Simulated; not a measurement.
# AlH2+ (triplet): correlated methods under varied settings at distance Al1–H2 = 1.887 Å

What do other methods and options give for AlH2+ (triplet) at this geometry, and how long do they take?

Method: the settings change from run to run; program: unnamed code, Gaussian basis.

19 further runs of the same task are left out: 4 for a known fault of the program, 9 that didn't finish, 6 set aside as unsound or not needed.

## Step 1: What is computed

The geometry derives from a PBE0/def2-TZVP stationary point (not a proven minimum). One bond is set to the value named and the two fragments are kept rigid.

3 atoms, charge 1, spin multiplicity 3.

Atoms are counted from 1 here; the program's logs count them from 0.

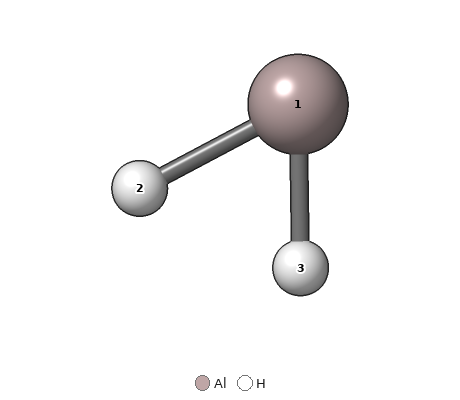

The geometry (aluminium light grey, hydrogen white); atoms are numbered from 1 in the order of the file.

## Step 2: CASCI(2,7)/6-31G*

File in.yaml:

```yaml
crystal:
  periodic: [false, false, false]
  atoms:
    - {symbol: Al, position_ang: [0.000000, -0.002992, -0.106980]}
    - {symbol: H, position_ang: [0.000000, 0.982664, 1.502135]}
    - {symbol: H, position_ang: [0.000000, -0.902571, 1.361611]}
basis:
  gaussian: {orbitals: "6-31G*"}
total_charge: 1
magnetization: {spin_polarized: false, initial_magnetization: 2}
correlation: {active_space: {window: {electrons: 2, orbitals: 7}, fixed_orbitals: true, states: [{multiplicity: 3, weights: [1, 1, 1]}]}}
accuracy: high
scf: {lower_state_search: off}
```

Launch:

```
dft run in.yaml --threads 1 --pin off --events-out ev --progress --plain --max-ram 2393MiB
```

Log:

```text
Functional definition: HF
  name "HF"
  cite "Fock, Z. Phys. 61, 126 (1930) doi:10.1007/BF01340294"
  parent pbe
  exchange = exact_x
  correlation = 0
these checks for a lower state are left out or cut short: stability, starts, cluster_reference, orbital_swaps, neighbouring_geometries, increment
396 factors; integrals over basis functions are off by at most 3.5e-9 eV
mean field evaluation 1: about -6602.7376 eV, gradient 4.4e0 eV
mean field evaluation 2: about -6602.7409 eV, gradient 4.4e0 eV
mean field evaluation 4: about -6603.0432 eV, gradient 6.5e-1 eV
mean field evaluation 8: about -6603.0762 eV, gradient 3.4e-2 eV
mean field evaluation 16: about -6603.0763 eV, gradient 1.5e-8 eV
mean field -6603.07626792 eV, -242.6585771201 hartree, gradient 1.5e-8 eV, S^2 2.000000; 0 other end points of the search recorded, 0 dependent functions left out
reference -6603.07626792 eV, -242.6585771201 hartree; 8, 6 occupied and 15, 17 virtual orbitals, 396 factors
state -6603.08191257 eV, -242.6587845573 hartree
state -6598.80380529 eV, -242.5015670144 hartree
state -6596.99449751 eV, -242.4350761801 hartree
Total energy: -6599.62673846 eV, -242.5318092506 hartree
Checks for a lower state left out: stability, starts, cluster_reference, orbital_swaps, neighbouring_geometries, increment
```

It took 0.24 s on 1 thread of Intel Xeon Platinum 8259CL at 2.50GHz, shared host.

From the report: 37 determinants; active occupations (of the averaged states) 1.00, 0.33, 0.33, 0.33, 0.00, 0.00, 0.00.

## Step 3: BCCD/6-31++G**

File in.yaml:

```yaml
crystal:
  periodic: [false, false, false]
  atoms:
    - {symbol: Al, position_ang: [0.000000, -0.002992, -0.106980]}
    - {symbol: H, position_ang: [0.000000, 0.982664, 1.502135]}
    - {symbol: H, position_ang: [0.000000, -0.902571, 1.361611]}
basis:
  gaussian: {orbitals: "6-31++G**"}
total_charge: 1
magnetization: {spin_polarized: false, initial_magnetization: 2}
hamiltonian: {xc: {name: PBE}}
correlation: {method: bccd, electrons: outside_noble_gas}
scf: {lower_state_search: light}
```

The command is unchanged.

Log:

```text
Functional definition: PBE
  name "PBE"
  cite "Perdew, Burke & Ernzerhof, Phys. Rev. Lett. 77, 3865 (1996) doi:10.1103/PhysRevLett.77.3865"
  parent pbe
  parameter kappa = 0.804
  parameter beta = 0.06672455060314922
  exchange = pbe_x(kappa = kappa, mu = beta*pi^2/3)
  correlation = pbe_c(beta = beta)
293 factors; integrals over basis functions are off by at most 1.0e-3 eV
mean field evaluation 1: about -6612.2085 eV, gradient 1.1e1 eV
mean field evaluation 2: about -6612.2038 eV, gradient 1.1e1 eV
mean field evaluation 4: about -6613.1829 eV, gradient 1.9e0 eV
mean field evaluation 8: about -6613.2158 eV, gradient 1.8e-1 eV
mean field evaluation 16: about -6613.2162 eV, gradient 4.6e-6 eV
mean field -6613.21618366 eV, -243.0312121507 hartree, gradient 4.5e-6 eV, S^2 2.000000; 0 other end points of the search recorded, 0 dependent functions left out
5 core orbitals not correlated: weight in the atoms' cores, before any rotation towards them, 1.000 or more for the frozen orbitals, at most 0.000 for the correlated occupied ones
reference -6602.92260881 eV, -242.6529302521 hartree; 3, 1 occupied and 27, 29 virtual orbitals, 293 factors
second order -1.08426846 eV of doubles, -0.23710526 eV of singles
cycle   1  -1.55638571 eV  change   -2.3e-1 eV  update   4.8e-2
cycle   2  -1.66300525 eV  change   -1.1e-1 eV  update   2.1e-2
cycle   3  -1.67126689 eV  change   -8.3e-3 eV  update   6.0e-3
cycle   4  -1.67537425 eV  change   -4.1e-3 eV  update   2.2e-3
cycle   5  -1.67593779 eV  change   -5.6e-4 eV  update   9.0e-4
cycle   6  -1.67608587 eV  change   -1.5e-4 eV  update   3.4e-4
cycle   7  -1.67610645 eV  change   -2.1e-5 eV  update   1.4e-4
cycle   8  -1.67603743 eV  change    6.9e-5 eV  update   5.6e-5
cycle   9  -1.67604224 eV  change   -4.8e-6 eV  update   2.3e-5
cycle  10  -1.67604722 eV  change   -5.0e-6 eV  update   8.3e-6
cycle  11  -1.67605010 eV  change   -2.9e-6 eV  update   3.0e-6
Total energy: -6604.59865891 eV, -242.7145239573 hartree
```

Run time: 1.4 s. Hardware: 1 thread of Intel Xeon Platinum 8259CL at 2.50GHz, shared host.

From the report: correlation -1.6761 eV; largest double amplitude 0.09.

## Step 4: BCCD(T) on UHF/cc-pVTZ

File in.yaml:

```yaml
crystal:
  periodic: [false, false, false]
  atoms:
    - {symbol: Al, position_ang: [0.000000, -0.002992, -0.106980]}
    - {symbol: H, position_ang: [0.000000, 0.982664, 1.502135]}
    - {symbol: H, position_ang: [0.000000, -0.902571, 1.361611]}
basis:
  gaussian: {orbitals: cc-pVTZ}
total_charge: 1
magnetization: {spin_polarized: true, initial_magnetization: 2}
correlation: {method: bccd_t, electrons: outside_noble_gas}
scf: {omitted_lower_state_checks: [cluster_reference]}
```

Launched as before.

Log:

```text
Functional definition: HF
  name "HF"
  cite "Fock, Z. Phys. 61, 126 (1930) doi:10.1007/BF01340294"
  parent pbe
  exchange = exact_x
  correlation = 0
these checks for a lower state are left out or cut short: cluster_reference
367 factors; integrals over basis functions are off by at most 9.2e-4 eV
mean field evaluation 1: about -6603.3970 eV, gradient 6.5e0 eV
mean field evaluation 2: about -6603.3995 eV, gradient 6.5e0 eV
mean field evaluation 4: about -6604.0753 eV, gradient 9.5e-1 eV
mean field evaluation 8: about -6604.1001 eV, gradient 7.4e-3 eV
mean field -6604.10007811 eV, -242.6962014509 hartree, gradient 2.3e-6 eV, S^2 2.043249; 0 other end points of the search recorded, 0 dependent functions left out
5 core orbitals not correlated: weight in the atoms' cores, before any rotation towards them, 1.000 or more for the frozen orbitals, at most 0.000 for the correlated occupied ones
reference -6604.10007811 eV, -242.6962014509 hartree; 3, 1 occupied and 54, 56 virtual orbitals, 367 factors
second order -1.10010837 eV of doubles, -0.00000000 eV of singles
cycle   1  -1.35957831 eV  change   -2.6e-1 eV  update   5.5e-2
cycle   2  -1.53766077 eV  change   -1.8e-1 eV  update   3.0e-2
cycle   3  -1.54468365 eV  change   -7.0e-3 eV  update   1.1e-2
cycle   4  -1.54939791 eV  change   -4.7e-3 eV  update   4.1e-3
cycle   5  -1.54882728 eV  change    5.7e-4 eV  update   2.1e-3
cycle   6  -1.54856790 eV  change    2.6e-4 eV  update   9.1e-4
cycle   7  -1.54896075 eV  change   -3.9e-4 eV  update   3.2e-4
cycle   8  -1.54877663 eV  change    1.8e-4 eV  update   1.2e-4
cycle   9  -1.54878951 eV  change   -1.3e-5 eV  update   5.5e-5
cycle  10  -1.54881545 eV  change   -2.6e-5 eV  update   2.2e-5
cycle  11  -1.54882046 eV  change   -5.0e-6 eV  update   9.0e-6
cycle  12  -1.54881663 eV  change    3.8e-6 eV  update   3.2e-6
perturbative correction -0.03789167 eV, -0.0013924933 hartree
Total energy: -6605.68678642 eV, -242.7545119057 hartree
Checks for a lower state left out: cluster_reference
```

Run time: 1.8 s. Hardware: 1 thread of Intel Xeon Platinum 8259CL at 2.50GHz, shared host.

From the report: ⟨S²⟩ of the determinant 2.043 (pure triplet: 2.00); correlation -1.5867 eV; largest double amplitude 0.08.

## Step 5: CISDTQ/STO-3G

File in.yaml:

```yaml
crystal:
  periodic: [false, false, false]
  atoms:
    - {symbol: Al, position_ang: [0.000000, -0.002992, -0.106980]}
    - {symbol: H, position_ang: [0.000000, 0.982664, 1.502135]}
    - {symbol: H, position_ang: [0.000000, -0.902571, 1.361611]}
basis:
  gaussian: {orbitals: STO-3G}
total_charge: 1
magnetization: {spin_polarized: false, initial_magnetization: 2}
correlation: {active_space: {ras: {orbitals: [1, 2, 3], electrons: 4, max_holes: 4, max_particles: 4}, fixed_orbitals: true}}
scf: {lower_state_search: off}
output: {forces: true}
```

Launched as before.

Log:

```text
Functional definition: HF
  name "HF"
  cite "Fock, Z. Phys. 61, 126 (1930) doi:10.1007/BF01340294"
  parent pbe
  exchange = exact_x
  correlation = 0
these checks for a lower state are left out or cut short: starts, cluster_reference, orbital_swaps, neighbouring_geometries, increment
116 factors; integrals over basis functions are off by at most 1.1e-5 eV
mean field evaluation 1: about -6525.5759 eV, gradient 5.4e0 eV
mean field evaluation 2: about -6525.5902 eV, gradient 5.4e0 eV
mean field evaluation 4: about -6525.9101 eV, gradient 6.1e-1 eV
mean field evaluation 8: about -6525.9371 eV, gradient 1.2e-2 eV
mean field -6525.93711228 eV, -239.8237654373 hartree, gradient 6.9e-7 eV, S^2 2.000000; 0 other end points of the search recorded, 0 dependent functions left out
reference -6525.93711228 eV, -239.8237654373 hartree; 8, 6 occupied and 3, 5 virtual orbitals, 116 factors
state -6527.30918636 eV, -239.8741882295 hartree
the calculation of the forces begins
Total energy: -6527.30918636 eV, -239.8741882295 hartree
Atom 0 at     0.000000    -0.002992    -0.106980 Å, force     0.000000    -0.028192     1.423218 eV/Å
Atom 1 at     0.000000     0.982664     1.502135 Å, force    -0.000000     0.173505    -0.644223 eV/Å
Atom 2 at     0.000000    -0.902571     1.361611 Å, force    -0.000000    -0.145312    -0.778995 eV/Å
Dipole moment:    -0.000000     0.030891    -0.170746 e Å
Checks for a lower state left out: starts, cluster_reference, orbital_swaps, neighbouring_geometries, increment
```

It took 0.12 s on 1 thread of Intel Xeon Platinum 8259CL at 2.50GHz, shared host.

From the report: 125 determinants.

[end of part 1 of 2]
